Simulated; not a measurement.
Single-point calculation, with input and output: W

The run: single-point calculation of W (slab, 6 atoms in the cell). Method and program: DFT PBE+D3(BJ), scalar-relativistic, plane waves, PAW, PAW set soft_1, no spin polarisation.

The structure derives from an entry of the Crystallography Open Database. Figures and captions count atoms from 1; the log counts them from 0 in places.

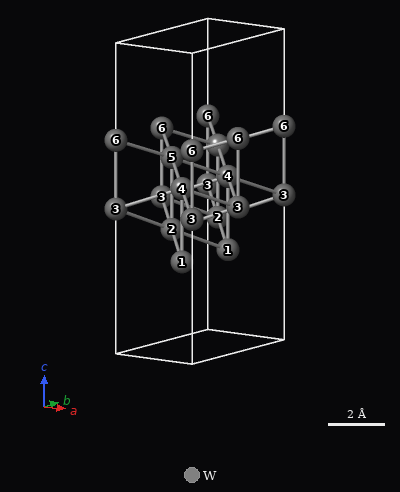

Figure 1. The structure (ball-and-stick view of the 1 × 2 repeat of the cell, with the vacuum cut short, seen slightly off an axis; atoms are numbered from 1 in the order of the input). An atom can appear more than once, as a periodic image. Near neighbours in the periodic cell (some may lie outside the picture): W has 4 W at 2.50 to 2.74 Å; W has 7 W at 2.50 to 2.74 Å.

### Input file
```yaml
crystal:
  lattice:
    - [4.4682526257, 0.0, 0.0]
    - [-2.2341263128, 3.8696202844, 0.0]
    - [0.0, 0.0, 21.6259061357]
  atoms:
    - { symbol: W, position: [0.6666666667, 0.3333333333, 0.1849633479] }
    - { symbol: W, position: [0.3333333333, 0.6666666667, 0.2271386095] }
    - { symbol: W, position: [0.0, 0.0, 0.269313871] }
    - { symbol: W, position: [0.6666666667, 0.3333333333, 0.3085097946] }
    - { symbol: W, position: [0.3333333333, 0.6666666667, 0.3483008428] }
    - { symbol: W, position: [0.0, 0.0, 0.3849968683] }
basis:
  ecutwfc: 420
kpoints:
  mp_grid: { grid: [6, 6, 1] }
hamiltonian:
  xc: pbe
  pseudopotentials: { kind: paw, paw: { folder: soft_1 } }
  dispersion: d3bj
scf:
  occupations: { method: gaussian, width: 0.1 }
output:
  forces: true
  eigenvalues: true
efield:
  axis: 3
  dipole_correction: true
  ramp_width: 0.04
```

Run as:
```bash
dft run input.yaml --threads 1 --pin off --max-ram 3072MiB --backend cpu --events-out ev --progress --plain --runs-dir out
```

### The program's output
```
Engine: dft, x86_64-unknown-linux-gnu
Pseudopotentials: kind: paw
Pseudopotential: W, paw, valence charge 14, recommended cutoff 420 eV (normal), [file]
Functional definition: PBE
  parameter kappa = 0.804
  parameter beta = 0.06672455060314922
  exchange = pbe_x(kappa = kappa, mu = beta*pi^2/3)
  correlation = pbe_c(beta = beta)
Crystal: 6 atoms, lattice volume = 373.921 Å³
Basis set: ecut = 420 eV, 7315 PW (Γ), exchange–correlation on 60×60×300 points (8 copies of the dense FFT grid, shifted against one another)
Bands: 51, of which v1, the nominal top of the filled ones, is band 42 counted from 1 (41 counted from 0)
Symmetry: 6 space group operations
Space group: P3m1 (ITA 156), of the structure as read, at distance tolerance 7.2e-5 Å
k-points: 7 of 36 (time reversal used)
Non-local potential: W, projectors of the file, l = 0: 3, l = 1: 2, l = 2: 2, l = 3: 1
PAW form: soft (Blöchl's): semilocal exchange-correlation on the pseudo side does not see the compensation charge
PAW one-centre angular grid: W, 590 points (default); XC on 64 Gauss nodes
Initial density: superposition of atomic densities (neutral atoms: chi_scale 0, normalization atom)
Initial wavefunctions: pseudopotential atomic-orbital guess
Functional: x = pbe(κ = 0.804, μ = 0.2195149727645171), c = pbe(β = 0.06672455060314922)
SCF iter   1: F=—  HF=-62314.677208 eV  |F-HF|=—  |Δ(HF+E_count)|=         —  Δρ=4.12e-2  dr2=3.46e1  ethr=3.10e-3  p=-0.000 e·Å  D=-8.38e-8 V/Å  ΔV_dip=0.00 eV  dr2_dipole=3.71e-1  V_vac-E_F(+/−)=6.74/6.74 eV  ⟨swp⟩=9.7  Hψ=1790  notcnv=0
efield: sawtooth ramp at fractional position 0.7650 (placed from the atoms, in the widest stretch of the axis that holds none; the zero of the levels goes with the place), width 0.0400; the density the first Hamiltonian is built on has a dipole p = -0.000 e·Å; the dipole correction subtracts the counter field D = -8.38e-8 V/Å, which shifts the + side's vacuum level by +0.00 eV against the − side's; the planar-averaged density in the ramp window peaks in size at 5.8e-7 e/Å³
preconditioner: auto → LDOS  [metal: Δε(μ)=0.076 eV  Ē_g=4.834 eV  σ=0.100 eV  W_gap=0.39  n_scr=68 (ndim 8)  ℏωp=11.5 eV  f_vac=0.627  D(μ)=3.30/eV (n_scr^D=8)  β→1.0]
SCF iter   2: F=—  HF=-62318.818657 eV  |F-HF|=—  |Δ(HF+E_count)|=    4.14e0  Δρ=6.37e-2  dr2=1.23e2  ethr=3.10e-3  p=-0.124 e·Å  D=-6.00e-2 V/Å  ΔV_dip=1.30 eV  dr2_dipole=5.12e0  V_vac-E_F(+/−)=2.87/1.57 eV  ⟨swp⟩=7.6  Hψ=1024  notcnv=0  defer=15  recentre
SCF iter   3: F=—  HF=-62310.486396 eV  |F-HF|=—  |Δ(HF+E_count)|=    8.33e0  Δρ=1.56e-2  dr2=5.84e0  ethr=3.10e-3  p=-0.006 e·Å  D=-2.92e-3 V/Å  ΔV_dip=0.06 eV  dr2_dipole=1.14e-1  V_vac-E_F(+/−)=5.52/5.45 eV  ⟨swp⟩=5.4  Hψ=1015  notcnv=0  defer=17
SCF iter   4: F=—  HF=-62309.806013 eV  |F-HF|=—  |Δ(HF+E_count)|=   6.80e-1  Δρ=3.89e-3  dr2=1.67e-1  ethr=3.10e-3  p=-0.021 e·Å  D=-1.02e-2 V/Å  ΔV_dip=0.22 eV  dr2_dipole=2.01e-2  V_vac-E_F(+/−)=4.38/4.16 eV  ⟨swp⟩=4.3  Hψ=581  notcnv=0  defer=13
SCF iter   5: F=—  HF=-62309.802174 eV  |F-HF|=—  |Δ(HF+E_count)|=   3.84e-3  Δρ=1.62e-3  dr2=5.06e-2  ethr=1.99e-4  p=-0.019 e·Å  D=-9.12e-3 V/Å  ΔV_dip=0.20 eV  dr2_dipole=5.44e-3  V_vac-E_F(+/−)=4.23/4.03 eV  ⟨swp⟩=3.6  Hψ=780  notcnv=0  defer=13
SCF iter   6: F=—  HF=-62309.800349 eV  |F-HF|=—  |Δ(HF+E_count)|=   1.83e-3  Δρ=8.02e-4  dr2=7.90e-3  ethr=6.02e-5  p=-0.020 e·Å  D=-9.86e-3 V/Å  ΔV_dip=0.21 eV  dr2_dipole=1.33e-3  V_vac-E_F(+/−)=4.17/3.96 eV  ⟨swp⟩=2.3  Hψ=477  notcnv=0  defer=13
SCF iter   7: F=—  HF=-62309.799938 eV  |F-HF|=—  |Δ(HF+E_count)|=   4.10e-4  Δρ=2.49e-4  dr2=9.37e-4  ethr=9.41e-6  p=-0.020 e·Å  D=-9.65e-3 V/Å  ΔV_dip=0.21 eV  dr2_dipole=2.76e-7  V_vac-E_F(+/−)=4.13/3.92 eV  ⟨swp⟩=2.0  Hψ=445  notcnv=0  defer=13
SCF iter   8: F=—  HF=-62309.799962 eV  |F-HF|=—  |Δ(HF+E_count)|=   2.35e-5  Δρ=9.18e-5  dr2=1.18e-4  ethr=1.12e-6  p=-0.020 e·Å  D=-9.85e-3 V/Å  ΔV_dip=0.21 eV  dr2_dipole=5.05e-6  V_vac-E_F(+/−)=4.11/3.90 eV  ⟨swp⟩=2.1  Hψ=449  notcnv=0  defer=13
SCF iter   9: F=—  HF=-62309.799980 eV  |F-HF|=—  |Δ(HF+E_count)|=   1.77e-5  Δρ=2.49e-5  dr2=9.73e-6  ethr=1.40e-7  p=-0.021 e·Å  D=-9.93e-3 V/Å  ΔV_dip=0.21 eV  dr2_dipole=1.53e-6  V_vac-E_F(+/−)=4.10/3.89 eV  ⟨swp⟩=2.1  Hψ=454  notcnv=0  defer=13
SCF iter  10: F=—  HF=-62309.800242 eV  |F-HF|=—  |Δ(HF+E_count)|=   2.63e-4  Δρ=1.08e-5  dr2=1.53e-6  ethr=1.16e-8  p=-0.021 e·Å  D=-9.97e-3 V/Å  ΔV_dip=0.22 eV  dr2_dipole=1.17e-7  V_vac-E_F(+/−)=4.10/3.89 eV  ⟨swp⟩=2.1  Hψ=480  notcnv=0  defer=13
SCF iter  11: F=—  HF=-62309.800242 eV  |F-HF|=—  |Δ(HF+E_count)|=   3.46e-7  Δρ=4.32e-6  dr2=2.11e-7  ethr=1.82e-9  p=-0.021 e·Å  D=-9.99e-3 V/Å  ΔV_dip=0.22 eV  dr2_dipole=4.92e-9  V_vac-E_F(+/−)=4.10/3.89 eV  ⟨swp⟩=2.0  Hψ=473  notcnv=0  defer=13
SCF iter  12: F=-62309.800243 eV  HF=-62309.800243 eV  |F-HF|=1.41e-8  |Δ(HF+E_count)|=   1.14e-7  Δρ=1.63e-6  dr2=2.08e-8  ethr=1.19e-10  p=-0.021 e·Å  D=-9.99e-3 V/Å  ΔV_dip=0.22 eV  dr2_dipole=1.02e-10  V_vac-E_F(+/−)=4.10/3.88 eV  ⟨swp⟩=18.9  Hψ=1864  notcnv=0
WARN: dispersion: an atom stands within reach of a switch of its C6 between two reference coordination numbers of its element: through that C6 alone, e_disp changes by 0.025 eV or more while the distances to its neighbours run over a stretch of 0.05 Å that contains this geometry (sites counted from 0 in the run's list of atoms or, in a supercell that it derives, in that cell's: here a list of 6) — site 5 (W): coordination number 6.372 (about 6.16 to 6.59 with every neighbour 0.05 Å farther or nearer), switch near 6.422 between the references 1.929 (weight 0.97) and 10.915 (weight 0.03), e_disp changing by some 0.12 eV. This is how the published method behaves, and the energy and the forces stay consistent. Where you compare this geometry's total energy with another's, compare their components.e_disp too, and, where the geometries are yours to choose, keep both on one side of the switch, which a site's coordination number tells: a relaxation that ends in reach of it can search the other side under relax.adjacent_minimum: search, except where no move that the cell, the constraints and the symmetry allow carries the atom there
SCF 1 converged in 12 iterations: F = -62309.800243 eV  dr2 = 2.08e-8
  greatest PAW one-centre occupation: 0.999 electrons in one spin orbital (limit 2), on the W atom at site 4 (counted from 0), in its partial waves of l = 0
```

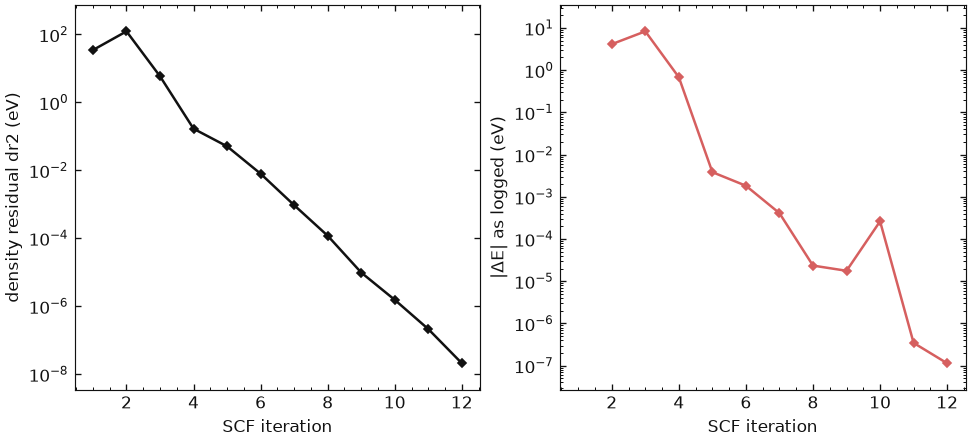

Figure 2. Convergence of the self-consistent field: density residual dr2 and size of the energy change against the SCF iteration. The residual comes down, with one marked jump up, by a factor of about 4, at step 2.

```
SCF converged after 12 iterations
Free energy (F): -62309.800243 eV
Harris-Foulkes:  -62309.800243 eV  (|F-HF|=1.41e-8)
Internal energy: -62309.740574 eV  (E = F + TS)
E sigma→0 (E₀):  -62309.770408 eV
Entropy (-TS):   -0.059669 eV (-9.945 meV/atom)
Fermi energy:    2.729360 eV
Dipole field:    D = -0.009984 V/Å  (p = -0.020632 e·Å, saw-weighted, corrected)
Work function:   Φ+ = 4.1010 eV   Φ− = 3.8851 eV
Levels:          The Fermi level and band energies are counted from a zero that moves with the ramp; work functions are not
--- Per-component energies (eV) ---
  E_band       = -2121.301594
  E_kinetic    = 2522.085402
  E_local      = -79506.934765  (includes V_loc(G=0)·N_el)
  E_nonlocal   = -147.920520
  E_hartree    = 38681.242153
  E_xc         = -1596.812508
  E_vxc        = -1375.365264  (∫ρ·V_xc dr)
  E_paw        = -51467.460210  (= ΣΔE_a)
  E_vpaw       = -975.693943  (= ΣTr[D̂ρ^β])
  E_aug_tail   = 0.000891  (compensation charges beyond the density's cutoff)
  E_efield     = 0.000103  (sawtooth field / dipole correction)
  E_vefield    = 0.040540  (∫n·V_field dr)
  E_ewald      = 29208.597848
  E_disp       = -2.538969  (pairwise vdW)
  E_smearing   = -0.059669  (= −TS)
  E_closure    = 0.000000  (closes the sum)
  Σ components = -62309.800243   (vs F -62309.800243, Δ=0.00e0)
--- Forces (eV/Å), atoms counted from 1 ---
  atom   1  W     -0.00000000    -0.00000000     2.02430498
  atom   2  W     -0.00000000     0.00000000    -0.51529681
  atom   3  W      0.00000000     0.00000000    -1.53074630
  atom   4  W      0.00000000    -0.00000000    -0.02565435
  atom   5  W      0.00000000     0.00000000    -0.07903456
  atom   6  W     -0.00000000     0.00000000     0.12633857
  max |Σ_I F_I| component: 8.85e-5 eV/Å
--- Band table (eV; the first three rows and the last of 7) ---
  k-point 0: bands = ["-71.2067", "-71.0846", "-71.0711", "-70.9558", "-70.9183", "-70.8354", "-35.8131", "-35.7571", "-35.7571", "-35.6525", "-35.5808", "-35.5808", "-35.5257", "-35.4003", "-35.4003", "-35.1664", "-35.1664", "-35.1247", "-34.8823", "-34.8167", "-34.8167", "-34.8135", "-34.7061", "-34.7061", "-5.5299", "-2.5427", "-2.1955", "-2.1955", "-0.3857", "-0.3857", "-0.2526", "-0.0670", "0.0296", "0.0296", "0.6370", "0.8028", "0.8028", "1.5216", "1.5216", "1.6851", "1.6851", "1.9463", "2.5426", "4.3626", "4.3626", "4.4212", "4.4673", "4.4673", "5.1921", "5.1921", "5.3716"]
  k-point 1: bands = ["-71.1988", "-71.0823", "-71.0749", "-70.9516", "-70.9230", "-70.8414", "-35.8703", "-35.8545", "-35.7724", "-35.6837", "-35.5529", "-35.5198", "-35.4703", "-35.3834", "-35.3439", "-35.1488", "-35.1443", "-35.1039", "-34.8923", "-34.8696", "-34.8138", "-34.7865", "-34.7504", "-34.7034", "-5.1241", "-2.4530", "-2.0631", "-1.9570", "-0.9782", "-0.7950", "-0.4680", "-0.1653", "0.0707", "0.1543", "0.8408", "0.8618", "1.0964", "1.5013", "1.6828", "1.8739", "1.9942", "2.2052", "2.8320", "3.8939", "3.9813", "4.3952", "4.4661", "4.4912", "4.9360", "5.0720", "5.4358"]
  k-point 2: bands = ["-71.1812", "-71.0855", "-71.0760", "-70.9418", "-70.9326", "-70.8555", "-35.9657", "-35.9509", "-35.7632", "-35.7008", "-35.5567", "-35.5231", "-35.3430", "-35.3064", "-35.2431", "-35.1832", "-35.1126", "-35.0908", "-34.9864", "-34.8710", "-34.8120", "-34.7826", "-34.7707", "-34.6968", "-4.0548", "-2.3401", "-2.1615", "-1.4140", "-1.2898", "-1.1146", "-0.4603", "-0.1347", "0.0386", "0.2048", "0.6276", "0.7306", "0.8417", "1.5097", "1.6814", "2.4537", "2.4937", "2.6359", "2.7311", "3.3854", "3.8944", "4.2421", "4.3083", "4.4980", "4.7074", "4.8256", "5.3395"]
  k-point 6: bands = ["-71.1663", "-71.0925", "-71.0724", "-70.9435", "-70.9290", "-70.8693", "-35.9798", "-35.9183", "-35.8627", "-35.6296", "-35.6259", "-35.5005", "-35.3908", "-35.3504", "-35.2428", "-35.1130", "-35.0909", "-35.0305", "-34.9718", "-34.8647", "-34.8567", "-34.7569", "-34.7388", "-34.7299", "-2.5901", "-2.5285", "-2.4653", "-1.6441", "-1.3843", "-1.3038", "0.1064", "0.2465", "0.4235", "0.5747", "0.5755", "0.6033", "1.4467", "1.4640", "1.5737", "1.8331", "1.8570", "2.4261", "3.1328", "3.4541", "3.4740", "3.4771", "3.9431", "4.1202", "4.2372", "4.2691", "4.9636"]
```

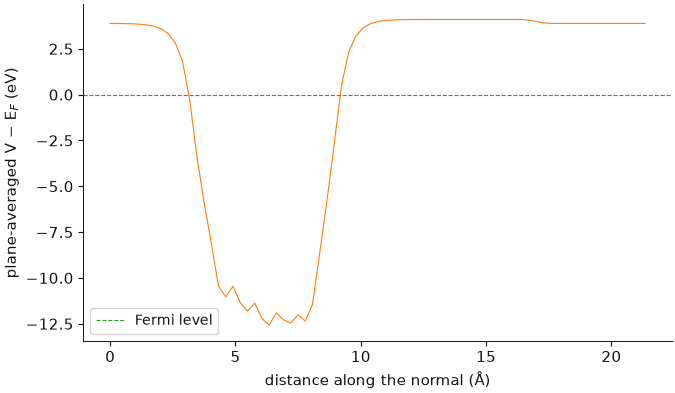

Figure 3. Plane average of the electrostatic potential energy of an electron across the cell, from the Fermi level. The vacuum level lies 4.10 eV above the Fermi level on the upper side and 3.89 eV on the lower.

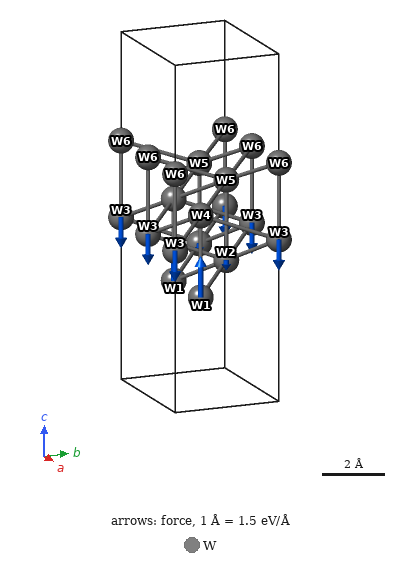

Figure 4. Forces on the atoms as blue arrows (ball-and-stick view of the 2 × 1 repeat of the cell, with the vacuum cut short, seen slightly off an axis; atoms are numbered from 1 in the order of the input); the smallest are left out. The largest act on W1 (2.02 eV/Å); W3 (1.53 eV/Å). The geometry is not a stationary point of this energy.

### Results in brief

| quantity | value |
| --- | --- |
| outcome | converged |
| electrons treated | 84 |
| free energy | −62309.8002 eV |
| work function, top face | 4.10 eV |
| work function, bottom face | 3.89 eV |
| Fermi energy | 2.729 eV |
| gap on the k-point mesh | none (metallic) |
| work function (upper face) | 4.10 eV |
| largest force (length of the vector) | 2.024 eV/Å |
| hardware | 1 thread of AMD EPYC (Zen 5), 32 GiB of memory available, shared host |
| wall time | 4.2 s |
| peak memory | 0.52 GiB |

### Notes

Spin–orbit coupling is left out, which matters for W.
